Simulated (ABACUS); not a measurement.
**Band-structure run, with input and output: W**

- system: W (Im-3m, 1 atom in the cell)
- method: Kohn-Sham DFT of a periodic cell, BP86, SPMS ONCV 1.0 PBE, no spin polarisation (ABACUS 3.10.1)

The structure derives from an entry of the Crystallography Open Database. It belongs to a series of runs on one base structure; here: bands on the converged density.

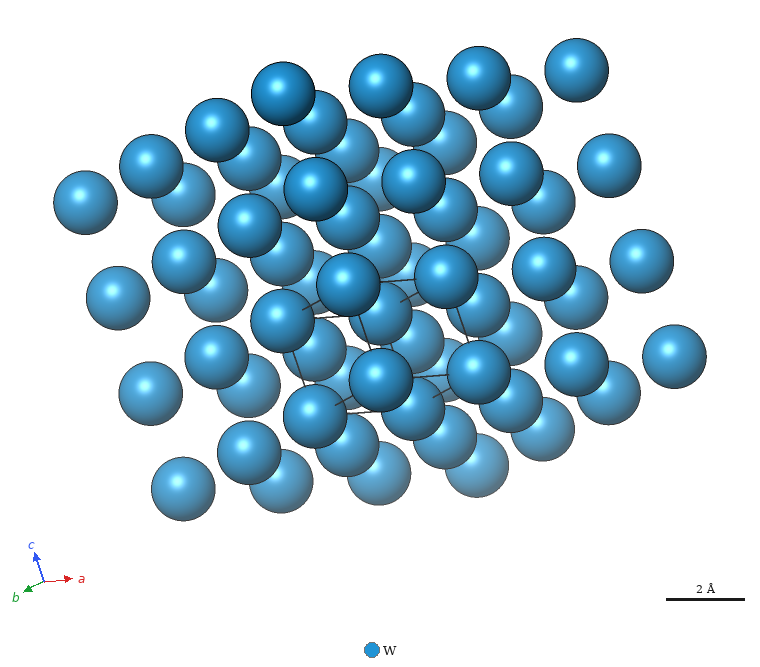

Fig. 1: The input geometry (spheres-only view of the cell of the calculation, repeated 3 × 3 × 3, seen at an oblique angle).

### Input file
```
INPUT_PARAMETERS
suffix              W
calculation         nscf
basis_type          pw
pseudo_dir          ./
symmetry            -1
dft_functional      GGA_X_B88+GGA_C_P86
ecutwfc             74.0
pseudo_rcut         10
nspin               1
nbands              17
ks_solver           dav
smearing_method     fd
smearing_sigma      0.00367493
scf_thr             1e-08
scf_nmax            100
mixing_type         broyden
mixing_beta         0.7
init_chg            file
pw_diag_thr         1e-07
out_band            1
kpar                4
```

### File STRU
```
ATOMIC_SPECIES
W 183.8400 74_W_14_2.3_2.5_pbe_n_v1.0.upf

LATTICE_CONSTANT
1.8897261246

LATTICE_VECTORS
-1.5823450000 1.5823450000 1.5823450000
1.5823450000 -1.5823450000 1.5823450000
1.5823450000 1.5823450000 -1.5823450000

ATOMIC_POSITIONS
Direct

W
0.0
1
0.0000000000 0.0000000000 0.0000000000 1 1 1
```

### File KPT
```
K_POINTS
8
Line
0.00000000 0.00000000 0.00000000 10 // G
0.50000000 -0.50000000 0.50000000 10 // H
0.00000000 0.00000000 0.50000000 10 // N
0.00000000 0.00000000 0.00000000 10 // G
0.25000000 0.25000000 0.25000000 10 // P
0.50000000 -0.50000000 0.50000000 1 // H
0.25000000 0.25000000 0.25000000 10 // P
0.00000000 0.00000000 0.50000000 1 // N
```

Hardware: 4 threads of Intel Xeon (Granite Rapids), 16 GiB of memory available, shared host.

Launch command:
```bash
OMP_NUM_THREADS=1 mpirun -np 4 abacus > log
```

### The program's output
```
ABACUS v3.10.1

               Atomic-orbital Based Ab-initio Computation at UStc

 ------------------------------------------------------------------------------------

 READING GENERAL INFORMATION
                           global_out_dir = OUT.W/
                           global_in_card = INPUT
                               pseudo_dir = ./
                              orbital_dir =
                                    DSIZE = 4
                                    GSIZE = 1

 READING UNITCELL INFORMATION
                                    ntype = 1
                  lattice constant (Bohr) = 1.88973
              lattice constant (Angstrom) = 1

 READING ATOM TYPE 1
                               atom label = W
                      L=0, number of zeta = 1
                      L=1, number of zeta = 1
                      L=2, number of zeta = 1
             number of atom for this type = 1

                        TOTAL ATOM NUMBER = 1
DIRECT COORDINATES
    atom                   x                   y                   z     mag                  vx                  vy                  vz
taud_W1            0.0000000000        0.0000000000        0.0000000000  0.0000        0.0000000000        0.0000000000        0.0000000000

                          Volume (Bohr^3) = 106.945
                             Volume (A^3) = 15.8476

 Lattice vectors: (Cartesian coordinate: in unit of a_0)
             -1.58234            +1.58234            +1.58234
             +1.58234            -1.58234            +1.58234
             +1.58234            +1.58234            -1.58234
 Reciprocal vectors: (Cartesian coordinate: in unit of 2 pi/a_0)
                   +0           +0.315987           +0.315987
            +0.315987                  +0           +0.315987
            +0.315987           +0.315987                  +0
 The esolver type has been set to : ksdft_pw

                PAO radial cut off (Bohr) = 10

 Read in pseudopotential file is 74_W_14_2.3_2.5_pbe_n_v1.0.upf
                     pseudopotential type = NC
          exchange-correlation functional = PBE
                 nonlocal core correction = 1
                        valence electrons = 14
                                     lmax = 3
                           number of zeta = 4
                     number of projectors = 8
                           L of projector = 0
                           L of projector = 0
                           L of projector = 1
                           L of projector = 1
                           L of projector = 2
                           L of projector = 2
                           L of projector = 3
                           L of projector = 3
 XC functional updated to : GGA_X_B88+GGA_C_P86
          exchange-correlation functional = GGA_X_B88+GGA_C_P86
     initial pseudo atomic orbital number = 10

 SETUP THE ELECTRONS NUMBER
             electron number of element W = 14
       total electron number of element W = 14
            AUTOSET number of electrons:  = 14
                           occupied bands = 7
                                   NBANDS = 17
                                   NLOCAL = 9

%%%%%%%%%%%%%%%%%%%%%%%%%%%%%%%%%%%%%%%%%%%%%%%%%%%%%%%%%%%%%%%%%%%%%%%%%%%%%%%%%%%%%%%%%%%%%%%%%%%%%%%%%%
 Warning: the number of valence electrons in pseudopotential > 6 for W: [Xe] 4f14 5d4 6s2
 Pseudopotentials with additional electrons can yield (more) accurate outcomes, but may be less efficient.
 If you're confident that your chosen pseudopotential is appropriate, you can safely ignore this warning.
%%%%%%%%%%%%%%%%%%%%%%%%%%%%%%%%%%%%%%%%%%%%%%%%%%%%%%%%%%%%%%%%%%%%%%%%%%%%%%%%%%%%%%%%%%%%%%%%%%%%%%%%%%

 SETUP THE PLANE WAVE BASIS
 energy cutoff for charge/potential (unit:Ry) = 296
            fft grid for charge/potential = [ 30, 30, 30 ]
                        fft grid division = [ 1, 1, 1 ]
        big fft grid for charge/potential = [ 30, 30, 30 ]
                                     nbxx = 27000
                                     nrxx = 27000

 SETUP PLANE WAVES FOR CHARGE/POTENTIAL
                    number of plane waves = 9213
                         number of sticks = 603

 PARALLEL PW FOR CHARGE/POTENTIAL
     PROC   COLUMNS(POT)             PW
        1            603           9213
 --------------- sum -------------------
        1            603           9213
                            number of |g| = 125
                                  max |g| = 26.7592
                                  min |g| = 0

----------- Double Check Mixing Parameters Begin ------------
mixing_type: broyden
mixing_beta: 0.7
mixing_gg0: 1
mixing_gg0_min: 0.1
mixing_ndim: 8
----------- Double Check Mixing Parameters End ------------

 SETUP K-POINTS
                                    nspin = 1
                                   nkstot = 62
K-POINTS DIRECT COORDINATES
 KPOINTS    DIRECT_X    DIRECT_Y    DIRECT_Z  WEIGHT
       1  0.00000000  0.00000000  0.00000000  1.0000
       2  0.05000000 -0.05000000  0.05000000  1.0000
       3  0.10000000 -0.10000000  0.10000000  1.0000
       4  0.15000000 -0.15000000  0.15000000  1.0000
       5  0.20000000 -0.20000000  0.20000000  1.0000
       6  0.25000000 -0.25000000  0.25000000  1.0000
       7  0.30000000 -0.30000000  0.30000000  1.0000
       8  0.35000000 -0.35000000  0.35000000  1.0000
       9  0.40000000 -0.40000000  0.40000000  1.0000
      10  0.45000000 -0.45000000  0.45000000  1.0000
      11  0.50000000 -0.50000000  0.50000000  1.0000
      12  0.45000000 -0.45000000  0.50000000  1.0000
      13  0.40000000 -0.40000000  0.50000000  1.0000
      14  0.35000000 -0.35000000  0.50000000  1.0000
      15  0.30000000 -0.30000000  0.50000000  1.0000
      16  0.25000000 -0.25000000  0.50000000  1.0000
      17  0.20000000 -0.20000000  0.50000000  1.0000
      18  0.15000000 -0.15000000  0.50000000  1.0000
      19  0.10000000 -0.10000000  0.50000000  1.0000
      20  0.05000000 -0.05000000  0.50000000  1.0000
      21  0.00000000  0.00000000  0.50000000  1.0000
      22  0.00000000  0.00000000  0.45000000  1.0000
      23  0.00000000  0.00000000  0.40000000  1.0000
      24  0.00000000  0.00000000  0.35000000  1.0000
      25  0.00000000  0.00000000  0.30000000  1.0000
      26  0.00000000  0.00000000  0.25000000  1.0000
      27  0.00000000  0.00000000  0.20000000  1.0000
      28  0.00000000  0.00000000  0.15000000  1.0000
      29  0.00000000  0.00000000  0.10000000  1.0000
      30  0.00000000  0.00000000  0.05000000  1.0000
[... 32 further k points ...]

           k-point number in this process = 16
       minimum distributed K point number = 15

[... K-POINTS CARTESIAN COORDINATES: 16 rows ...]

[... K-POINTS DIRECT COORDINATES: 16 rows ...]

 SETUP PLANE WAVES FOR WAVE FUNCTIONS
     energy cutoff for wavefunc (unit:Ry) = 74
              fft grid for wave functions = [ 30, 30, 30 ]
                    number of plane waves = 1601
                         number of sticks = 181

 PARALLEL PW FOR WAVE FUNCTIONS
     PROC   COLUMNS(POT)             PW
        1            181           1601
 --------------- sum -------------------
        1            181           1601

 SETUP NONLOCAL PSEUDOPOTENTIALS IN PLANE WAVE BASIS
 W non-local projectors:
 projector 1 L=0
 projector 2 L=0
 projector 3 L=1
 projector 4 L=1
 projector 5 L=2
 projector 6 L=2
 projector 7 L=3
 projector 8 L=3
      TOTAL NUMBER OF NONLOCAL PROJECTORS = 32

 Init Non-Local PseudoPotential table :
 Init Non-Local-Pseudopotential done.

                                     npwx = 1168

 Make real space PAO into reciprocal space.
       max mesh points in Pseudopotential = 1001
     dq(describe PAO in reciprocal space) = 0.01
                                    max q = 1037

 number of pseudo atomic orbitals for W is 4
WARNING: norm of atomic wavefunction # 3 of atomic type W is 0.999981, renormalized
WARNING: norm of atomic wavefunction # 4 of atomic type W is 0.99991, renormalized

 -------------------------------------------
 NONSELF-CONSISTENT
 -------------------------------------------
                                 init_chg = file
 try to read charge from file
 Read in the charge density: OUT.W//W-CHARGE-DENSITY.restart

 PW ALGORITHM --------------- ION=   1  ELEC=   1--------------------------------
 k(1/62) Iter steps (avg)=11 threshold=1e-07
 k(2/62) Iter steps (avg)=11 threshold=1e-07
 k(3/62) Iter steps (avg)=10 threshold=1e-07
 k(4/62) Iter steps (avg)=11 threshold=1e-07
 k(5/62) Iter steps (avg)=13 threshold=1e-07
 k(6/62) Iter steps (avg)=12 threshold=1e-07
 k(7/62) Iter steps (avg)=15 threshold=1e-07
 k(8/62) Iter steps (avg)=10 threshold=1e-07
 k(9/62) Iter steps (avg)=12 threshold=1e-07
 k(10/62) Iter steps (avg)=23 threshold=1e-07
 k(11/62) Iter steps (avg)=13 threshold=1e-07
 k(12/62) Iter steps (avg)=28 threshold=1e-07
 k(13/62) Iter steps (avg)=20 threshold=1e-07
 k(14/62) Iter steps (avg)=13 threshold=1e-07
 k(15/62) Iter steps (avg)=13 threshold=1e-07
 k(16/62) Iter steps (avg)=11 threshold=1e-07
[... levels at 16 k points of this process ...]

 Density error is 0.00000000000
                          Error Threshold = 1.00000000000e-07
----------------------------------------------------------
     Energy           Rydberg                 eV
----------------------------------------------------------
 E_KohnSham     -151.9471410441      -2067.3469130099
 E_KS(sigma->0) -151.9469605040      -2067.3444566348
 E_Harris       -151.9471410441      -2067.3469130099
 E_band         -6.3743733067        -86.7277981500
 E_one_elec     -17.3676034766       -236.2983678864
 E_Hartree      17.0542727641        232.0352848374
 E_xc           -32.3621513654       -440.3096581085
 E_Ewald        -119.2712978858      -1622.7692591022
 E_entropy(-TS) -0.0003610804        -0.0049127503
 E_descf        0.0000000000         0.0000000000
 E_exx          0.0000000000         0.0000000000
 E_Fermi        1.6611392940         22.6009595703
----------------------------------------------------------

 charge density convergence is achieved
 final etot is -2067.3469130 eV
 EFERMI = 22.600959570 eV

 STATE ENERGY(eV) AND OCCUPATIONS    NSPIN == 1
 1/16 kpoint (Cartesian) = 0.0000 0.0000 0.0000 (1157 pws)
       1       -51.8876      0.0322581
       2       -15.4465      0.0322581
       3       -15.4465      0.0322581
       4       -15.4465      0.0322581
       5        12.7040      0.0322581
       6        21.0083      0.0322581
       7        21.0083      0.0322581
       8        21.0083      0.0322581
       9        24.5153    7.59769e-19
      10        24.5153    7.59768e-19
      11        36.8669        0.00000
      12        36.8669        0.00000
      13        36.8669        0.00000
      14        49.3013        0.00000
      15        49.3013        0.00000
      16        51.6685        0.00000
      17        51.6685        0.00000

 2/16 kpoint (Cartesian) = 0.0000 0.031599 0.0000 (1153 pws)
       1       -51.8811      0.0322581
       2       -15.4933      0.0322581
       3       -15.4679      0.0322581
       4       -15.4679      0.0322581
       5        12.9471      0.0322581
       6        20.9857      0.0322581
       7        20.9857      0.0322581
       8        21.1198      0.0322581
       9        24.1463    1.21870e-15
      10        24.6422    6.00557e-20
      11        37.2688        0.00000
      12        37.2741        0.00000
      13        37.2741        0.00000
      14        46.4161        0.00000
      15        49.6350        0.00000
      16        51.4693        0.00000
      17        51.4693        0.00000

 3/16 kpoint (Cartesian) = 0.0000 0.063197 0.0000 (1140 pws)
       1       -51.8624      0.0322581
       2       -15.6212      0.0322581
       3       -15.5302      0.0322581
       4       -15.5302      0.0322581
       5        13.6451      0.0322581
       6        20.9572      0.0322581
       7        20.9572      0.0322581
       8        21.4509      0.0322581
       9        23.1987    2.07317e-07
      10        24.9887    5.88030e-23
      11        38.2924        0.00000
      12        38.4364        0.00000
      13        38.4364        0.00000
      14        42.7067        0.00000
      15        50.6520        0.00000
      16        50.6868        0.00000
      17        50.6868        0.00000

 4/16 kpoint (Cartesian) = 0.0000 0.094796 0.0000 (1152 pws)
       1       -51.8339      0.0322581
       2       -15.7974      0.0322581
       3       -15.6282      0.0322581
       4       -15.6282      0.0322581
       5        14.7042      0.0322581
       6        21.0134      0.0322581
       7        21.0134      0.0322581
       8        21.9695      0.0322580
       9        21.9905      0.0322579
      10        25.4325    8.20857e-27
      11        39.5459        0.00000
      12        39.5945        0.00000
      13        40.1715        0.00000
      14        40.1715        0.00000
      15        49.0793        0.00000
      16        49.0793        0.00000
      17        52.3776        0.00000

 5/16 kpoint (Cartesian) = 0.0000 0.12639 0.0000 (1156 pws)
       1       -51.7991      0.0322581
       2       -15.9823      0.0322581
       3       -15.7527      0.0322581
       4       -15.7527      0.0322581
       5        15.9595      0.0322581
       6        20.6864      0.0322581
       7        21.2487      0.0322581
       8        21.2487      0.0322581
       9        22.7182     0.00282038
      10        25.7389    1.78905e-29
      11        37.4472        0.00000
      12        40.9221        0.00000
      13        41.9522        0.00000
      14        41.9522        0.00000
      15        47.2241        0.00000
      16        47.2241        0.00000
      17        54.7958        0.00000

 6/16 kpoint (Cartesian) = 0.0000 0.15799 0.0000 (1136 pws)
       1       -51.7620      0.0322581
       2       -16.1417      0.0322581
       3       -15.8923      0.0322581
       4       -15.8923      0.0322581
       5        17.1358      0.0322581
       6        19.4841      0.0322581
       7        21.7326      0.0322581
       8        21.7326      0.0322581
       9        23.6007    6.67959e-11
      10        25.7459    1.55453e-29
      11        36.8281        0.00000
      12        41.7490        0.00000
      13        41.7490        0.00000
      14        42.1572        0.00000
      15        47.4557        0.00000
      16        47.4557        0.00000
      17        52.9413        0.00000

[... levels at 10 further k points ...]

 --------------------------------------------
 !FINAL_ETOT_IS -2067.346913009947 eV
 --------------------------------------------

 Output bands in file: OUT.W/BANDS_1.dat
```

### Summary

| quantity | value |
| --- | --- |
| outcome | converged |
| space group (tolerance 0.01 Å) | Im-3m (229) |
| electrons treated | 14 |
| Fermi energy of the self-consistent step | 22.409 eV |
| wall time | 1.5 s (CPU time 5.7 s) |
| peak memory | 0.36 GiB |

### Notes

Spin–orbit coupling is left out, which matters for W.
